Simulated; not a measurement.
# ¹¹B MAS NMR of BN at two fields

BN, trigonal, space group R3m (No. 160). The field gradients at the nuclei come from a PBEsol calculation by the program. ¹¹B has spin 3/2. Drawn is its central transition under fast spinning, to second order in the quadrupolar coupling, with 0.34 ppm of broadening; dotted lines mark the isotropic shift.

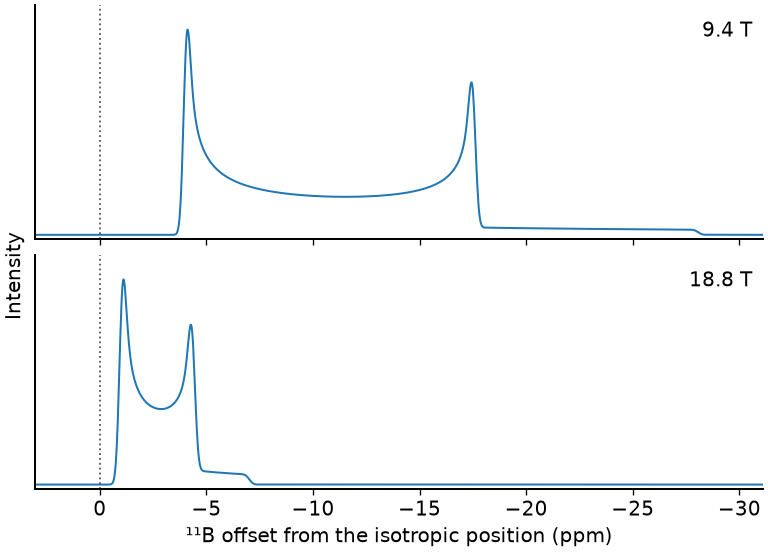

| site | neighbours | atoms in the computed cell | C_Q (MHz) | η |
| --- | --- | --- | --- | --- |
| B | three N at 1.45 Å | 1 | 2.72 | 0.00 |

The steps and horns of the line aren't separate sites; they belong to crystallites turned differently against the field. The second-order effect pulls the line to the right of its isotropic position, the centre of gravity of B by 11.2 ppm at 9.4 T and by 2.8 ppm at 18.8 T. In ppm it falls with the square of the field, so the width shrinks by the same factor, 4.0. NMR of BN has been measured on another structure (P6₃/mmc).

The run (SCF and fields at the nuclei, PBEsol, BN, 2 atoms, k-mesh 10×10×10, cutoff 420 eV) took 0.65 s on 4 threads of Arm Neoverse V1, shared host.
